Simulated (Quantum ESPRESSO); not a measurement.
# Tl: band-structure run (part 1 of 2)

Tl (P6₃/mmc, 4 atoms in the cell), computed with Kohn-Sham DFT of a periodic cell, PBEsol, GBRV 1.5 PBEsol, no spin polarisation (Quantum ESPRESSO 7.5).

The structure derives from a Materials Project entry.

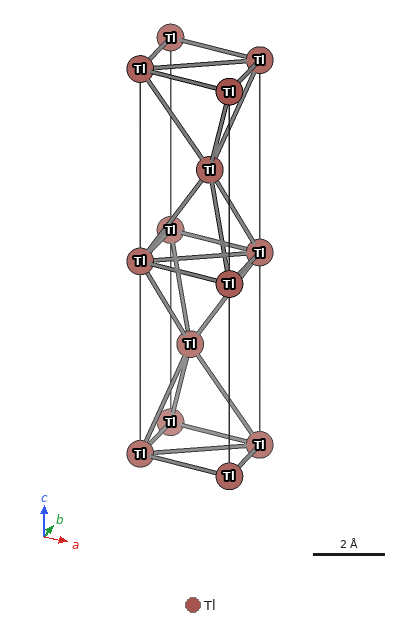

Fig. 1: The structure as given in the input (ball-and-stick view of the cell of the calculation, seen slightly off an axis). An atom can appear more than once, as a periodic image.

Input file
```
&CONTROL
  calculation = 'scf'
  prefix = 'pwscf'
  outdir = './tmp'
  pseudo_dir = './pseudo'
  tprnfor = .true.
  tstress = .true.
  disk_io = 'low'
/
&SYSTEM
  ibrav = 0
  celldm(1) = 8
  nat = 4
  ntyp = 1
  ecutwfc = 45
  ecutrho = 360
  nbnd = 36
  occupations = 'smearing'
  smearing = 'fd'
  degauss = 0.00367493
/
&ELECTRONS
  conv_thr = 8d-10
  electron_maxstep = 120
  mixing_beta = 0.5
/
ATOMIC_SPECIES
Tl   204.3800 tl_pbesol_v1.2.uspp.F.UPF
CELL_PARAMETERS alat
  0.8287955115293   0.0000000000000   0.0000000000000
 -0.4143977557646   0.7177579675093   0.0000000000000
  0.0000000000000   0.0000000000000   2.6611134223770
ATOMIC_POSITIONS crystal
Tl     0.6666666667    0.3333333333    0.7500000000
Tl     0.0000000000    0.0000000000    0.5000000000
Tl     0.3333333333    0.6666666667    0.2500000000
Tl     0.0000000000    0.0000000000    0.0000000000
K_POINTS automatic
9 9 3 0 0 0
```

File bands.in
```
&CONTROL
  calculation = 'bands'
  prefix = 'pwscf'
  outdir = './tmp'
  pseudo_dir = './pseudo'
  disk_io = 'low'
  verbosity = 'high'
/
&SYSTEM
  ibrav = 0
  celldm(1) = 8
  nat = 4
  ntyp = 1
  ecutwfc = 45
  ecutrho = 360
  nbnd = 36
  occupations = 'smearing'
  smearing = 'fd'
  degauss = 0.00367493
/
&ELECTRONS
  conv_thr = 1d-08
  electron_maxstep = 120
  mixing_beta = 0.5
  diago_full_acc = .true.
  startingwfc = 'random'
/
ATOMIC_SPECIES
Tl   204.3800 tl_pbesol_v1.2.uspp.F.UPF
CELL_PARAMETERS alat
  0.8287955115293   0.0000000000000   0.0000000000000
 -0.4143977557646   0.7177579675093   0.0000000000000
  0.0000000000000   0.0000000000000   2.6611134223770
ATOMIC_POSITIONS crystal
Tl     0.6666666667    0.3333333333    0.7500000000
Tl     0.0000000000    0.0000000000    0.5000000000
Tl     0.3333333333    0.6666666667    0.2500000000
Tl     0.0000000000    0.0000000000    0.0000000000
K_POINTS crystal
60
 0.0000000000  0.0000000000  0.0000000000 1
 0.0555555556  0.0000000000  0.0000000000 1
 0.1111111111  0.0000000000  0.0000000000 1
 0.1666666667  0.0000000000  0.0000000000 1
 0.2222222222  0.0000000000  0.0000000000 1
 0.2777777778  0.0000000000  0.0000000000 1
 0.3333333333  0.0000000000  0.0000000000 1
 0.3888888889  0.0000000000  0.0000000000 1
 0.4444444444  0.0000000000  0.0000000000 1
 0.5000000000  0.0000000000  0.0000000000 1
 0.4666666667  0.0666666667  0.0000000000 1
 0.4333333333  0.1333333333  0.0000000000 1
 0.4000000000  0.2000000000  0.0000000000 1
 0.3666666667  0.2666666667  0.0000000000 1
 0.3333333333  0.3333333333  0.0000000000 1
 0.3000000000  0.3000000000  0.0000000000 1
 0.2666666667  0.2666666667  0.0000000000 1
 0.2333333333  0.2333333333  0.0000000000 1
 0.2000000000  0.2000000000  0.0000000000 1
 0.1666666667  0.1666666667  0.0000000000 1
 0.1333333333  0.1333333333  0.0000000000 1
 0.1000000000  0.1000000000  0.0000000000 1
 0.0666666667  0.0666666667  0.0000000000 1
 0.0333333333  0.0333333333  0.0000000000 1
 0.0000000000  0.0000000000  0.0000000000 1
 0.0000000000  0.0000000000  0.2500000000 1
 0.0000000000  0.0000000000  0.5000000000 1
 0.0555555556  0.0000000000  0.5000000000 1
 0.1111111111  0.0000000000  0.5000000000 1
 0.1666666667  0.0000000000  0.5000000000 1
 0.2222222222  0.0000000000  0.5000000000 1
 0.2777777778  0.0000000000  0.5000000000 1
 0.3333333333  0.0000000000  0.5000000000 1
 0.3888888889  0.0000000000  0.5000000000 1
 0.4444444444  0.0000000000  0.5000000000 1
 0.5000000000  0.0000000000  0.5000000000 1
 0.4666666667  0.0666666667  0.5000000000 1
 0.4333333333  0.1333333333  0.5000000000 1
 0.4000000000  0.2000000000  0.5000000000 1
 0.3666666667  0.2666666667  0.5000000000 1
 0.3333333333  0.3333333333  0.5000000000 1
 0.3076923077  0.3076923077  0.5000000000 1
 0.2820512821  0.2820512821  0.5000000000 1
 0.2564102564  0.2564102564  0.5000000000 1
 0.2307692308  0.2307692308  0.5000000000 1
 0.2051282051  0.2051282051  0.5000000000 1
 0.1794871795  0.1794871795  0.5000000000 1
 0.1538461538  0.1538461538  0.5000000000 1
 0.1282051282  0.1282051282  0.5000000000 1
 0.1025641026  0.1025641026  0.5000000000 1
 0.0769230769  0.0769230769  0.5000000000 1
 0.0512820513  0.0512820513  0.5000000000 1
 0.0256410256  0.0256410256  0.5000000000 1
 0.0000000000  0.0000000000  0.5000000000 1
 0.5000000000  0.0000000000  0.5000000000 1
 0.5000000000  0.0000000000  0.2500000000 1
 0.5000000000  0.0000000000  0.0000000000 1
 0.3333333333  0.3333333333  0.0000000000 1
 0.3333333333  0.3333333333  0.2500000000 1
 0.3333333333  0.3333333333  0.5000000000 1
```

Machine: 2 threads of Arm Neoverse V1, 24 GiB of memory available, shared host.

Command:
```bash
OMP_NUM_THREADS=1 mpirun -n 2 pw.x -nk 2 -in pw.in > pw.out
OMP_NUM_THREADS=1 mpirun -n 2 pw.x -nk 2 -in bands.in > bands.out
```

Log
```
This program is part of the open-source Quantum ESPRESSO suite
     for quantum simulation of materials; please cite
         "P. Giannozzi et al., J. Phys.:Condens. Matter 21 395502 (2009);
         "P. Giannozzi et al., J. Phys.:Condens. Matter 29 465901 (2017);
         "P. Giannozzi et al., J. Chem. Phys. 152 154105 (2020);
          URL
     in publications or presentations arising from this work. More details at

     Message from routine setup:
     using ibrav=0 with symmetry is DISCOURAGED, use correct ibrav instead

     K-points division:     npool     =       2
     Subspace diagonalization in iterative solution of the eigenvalue problem:
     a serial algorithm will be used

     G-vector sticks info
     --------------------
     sticks:   dense  smooth     PW     G-vecs:    dense   smooth      PW
     Sum        1075     547    163                93267    33097    5455

     Using Slab Decomposition

     bravais-lattice index     =            0
     lattice parameter (alat)  =       8.0000  a.u.
     unit-cell volume          =     810.5107 (a.u.)^3
     number of atoms/cell      =            4
     number of atomic types    =            1
     number of electrons       =        52.00
     number of Kohn-Sham states=           36
     kinetic-energy cutoff     =      45.0000  Ry
     charge density cutoff     =     360.0000  Ry
     scf convergence threshold =      8.0E-10
     mixing beta               =       0.5000
     number of iterations used =            8  plain     mixing
     Exchange-correlation= SLA  PW   PSX  PSC
                           (   1   4  10   8   0   0   0)

     celldm(1)=   8.000000  celldm(2)=   0.000000  celldm(3)=   0.000000
     celldm(4)=   0.000000  celldm(5)=   0.000000  celldm(6)=   0.000000

     crystal axes: (cart. coord. in units of alat)
               a(1) = (   0.828796   0.000000   0.000000 )
               a(2) = (  -0.414398   0.717758   0.000000 )
               a(3) = (   0.000000   0.000000   2.661113 )

     reciprocal axes: (cart. coord. in units 2 pi/alat)
               b(1) = (  1.206570  0.696614 -0.000000 )
               b(2) = (  0.000000  1.393227  0.000000 )
               b(3) = (  0.000000 -0.000000  0.375783 )

     PseudoPot. # 1 for Tl read from file:
     tl_pbesol_v1.2.uspp.F.UPF
     Pseudo is Ultrasoft + core correction, Zval = 13.0
     Generated by new atomic code, or converted to UPF format
     Using radial grid of  899 points,  6 beta functions with:
                l(1) =   0
                l(2) =   0
                l(3) =   1
                l(4) =   1
                l(5) =   2
                l(6) =   2
     Q(r) pseudized with  6 coefficients,  rinner =    1.100   1.100   1.100
                                                       1.100   1.100

     atomic species   valence    mass     pseudopotential
     Tl               13.00   204.38000     Tl( 1.00)

     24 Sym. Ops., with inversion, found (12 have fractional translation)

   Cartesian axes

     site n.     atom                  positions (alat units)
         1        Tl     tau(   1) = (   0.4143978   0.2392527   1.9958351  )
         2        Tl     tau(   2) = (   0.0000000   0.0000000   1.3305567  )
         3        Tl     tau(   3) = (  -0.0000000   0.4785053   0.6652784  )
         4        Tl     tau(   4) = (   0.0000000   0.0000000   0.0000000  )

     number of k points=    24  Fermi-Dirac smearing, width (Ry)=  0.0037
                       cart. coord. in units 2pi/alat
        k(    1) = (   0.0000000   0.0000000   0.0000000), wk =   0.0082305
        k(    2) = (   0.0000000   0.0000000   0.1252609), wk =   0.0164609
        k(    3) = (   0.0000000   0.1548030   0.0000000), wk =   0.0493827
        k(    4) = (   0.0000000   0.1548030   0.1252609), wk =   0.0987654
        k(    5) = (   0.0000000   0.3096061   0.0000000), wk =   0.0493827
        k(    6) = (   0.0000000   0.3096061   0.1252609), wk =   0.0987654
        k(    7) = (   0.0000000   0.4644091   0.0000000), wk =   0.0493827
        k(    8) = (   0.0000000   0.4644091   0.1252609), wk =   0.0987654
        k(    9) = (   0.0000000   0.6192121   0.0000000), wk =   0.0493827
        k(   10) = (   0.0000000   0.6192121   0.1252609), wk =   0.0987654
        k(   11) = (   0.1340634   0.2322046   0.0000000), wk =   0.0493827
        k(   12) = (   0.1340634   0.2322046   0.1252609), wk =   0.0987654
        k(   13) = (   0.1340634   0.3870076   0.0000000), wk =   0.0987654
        k(   14) = (   0.1340634   0.3870076   0.1252609), wk =   0.1975309
        k(   15) = (   0.1340634   0.5418106   0.0000000), wk =   0.0987654
        k(   16) = (   0.1340634   0.5418106   0.1252609), wk =   0.1975309
        k(   17) = (   0.1340634   0.6966137   0.0000000), wk =   0.0493827
        k(   18) = (   0.1340634   0.6966137   0.1252609), wk =   0.0987654
        k(   19) = (   0.2681267   0.4644091   0.0000000), wk =   0.0493827
        k(   20) = (   0.2681267   0.4644091   0.1252609), wk =   0.0987654
        k(   21) = (   0.2681267   0.6192121   0.0000000), wk =   0.0987654
        k(   22) = (   0.2681267   0.6192121   0.1252609), wk =   0.1975309
        k(   23) = (   0.4021901   0.6966137   0.0000000), wk =   0.0164609
        k(   24) = (   0.4021901   0.6966137   0.1252609), wk =   0.0329218

     Dense  grid:    93267 G-vectors     FFT dimensions: (  45,  45, 144)

     Smooth grid:    33097 G-vectors     FFT dimensions: (  30,  30,  96)

     Check: negative core charge=   -0.000002

     Initial potential from superposition of free atoms

     starting charge      51.9824, renormalised to      52.0000

     negative rho (up, down):  2.012E-01 0.000E+00
     Starting wfcs are   36 randomized atomic wfcs

     Self-consistent Calculation

     iteration #  1     ecut=    45.00 Ry     beta= 0.50
     Davidson diagonalization with overlap
     ethr =  1.00E-02,  avg # of iterations =  3.5

     Threshold (ethr) on eigenvalues was too large:
     Diagonalizing with lowered threshold

     Davidson diagonalization with overlap
     ethr =  3.90E-05,  avg # of iterations =  9.0

     negative rho (up, down):  2.027E-01 0.000E+00

     total energy              =    -578.83858147 Ry
     estimated scf accuracy    <       0.02325659 Ry

     iteration #  2     ecut=    45.00 Ry     beta= 0.50
     Davidson diagonalization with overlap
     ethr =  4.47E-05,  avg # of iterations =  2.0

     negative rho (up, down):  2.043E-01 0.000E+00

     total energy              =    -578.84276884 Ry
     estimated scf accuracy    <       0.00112388 Ry

     iteration #  3     ecut=    45.00 Ry     beta= 0.50
     Davidson diagonalization with overlap
     ethr =  2.16E-06,  avg # of iterations =  4.0

     negative rho (up, down):  2.052E-01 0.000E+00

     total energy              =    -578.84309823 Ry
     estimated scf accuracy    <       0.00036258 Ry

     iteration #  4     ecut=    45.00 Ry     beta= 0.50
     Davidson diagonalization with overlap
     ethr =  6.97E-07,  avg # of iterations =  2.1

     negative rho (up, down):  2.060E-01 0.000E+00

     total energy              =    -578.84315573 Ry
     estimated scf accuracy    <       0.00007396 Ry

     iteration #  5     ecut=    45.00 Ry     beta= 0.50
     Davidson diagonalization with overlap
     ethr =  1.42E-07,  avg # of iterations =  2.7

     negative rho (up, down):  2.058E-01 0.000E+00

     total energy              =    -578.84314660 Ry
     estimated scf accuracy    <       0.00005005 Ry

     iteration #  6     ecut=    45.00 Ry     beta= 0.50
     Davidson diagonalization with overlap
     ethr =  9.63E-08,  avg # of iterations =  2.0

     negative rho (up, down):  2.058E-01 0.000E+00

     total energy              =    -578.84315726 Ry
     estimated scf accuracy    <       0.00000013 Ry

     iteration #  7     ecut=    45.00 Ry     beta= 0.50
     Davidson diagonalization with overlap
     ethr =  2.52E-10,  avg # of iterations =  8.1

     negative rho (up, down):  2.058E-01 0.000E+00

     total energy              =    -578.84315775 Ry
     estimated scf accuracy    <       0.00000139 Ry

     iteration #  8     ecut=    45.00 Ry     beta= 0.50
     Davidson diagonalization with overlap
     ethr =  2.52E-10,  avg # of iterations =  3.8

     negative rho (up, down):  2.058E-01 0.000E+00

     End of self-consistent calculation

          k = 0.0000 0.0000 0.0000 (  4107 PWs)   bands (ev):

    -1.7937  -1.6907  -1.6671  -1.6411  -1.6411  -1.6146  -1.6146  -1.6040
    -1.5730  -1.5730  -1.5496  -1.5496  -1.4362  -1.4362  -1.3202  -1.3202
    -1.2861  -1.2861  -1.1613  -1.1613   0.1150   1.4603   1.4822   4.6774
     7.1687  12.9676  12.9819  17.5436  17.5436  18.4672  18.4672  18.4849
    18.4849  19.5424  19.5424  19.9543

          k = 0.0000 0.0000 0.1253 (  4120 PWs)   bands (ev):
```

The PBEsol band structure behind this (4 atoms in its input) took 3 min of wall time on 2 MPI ranks of Arm Neoverse V1. The machine was shared with other jobs, which can slow a run.
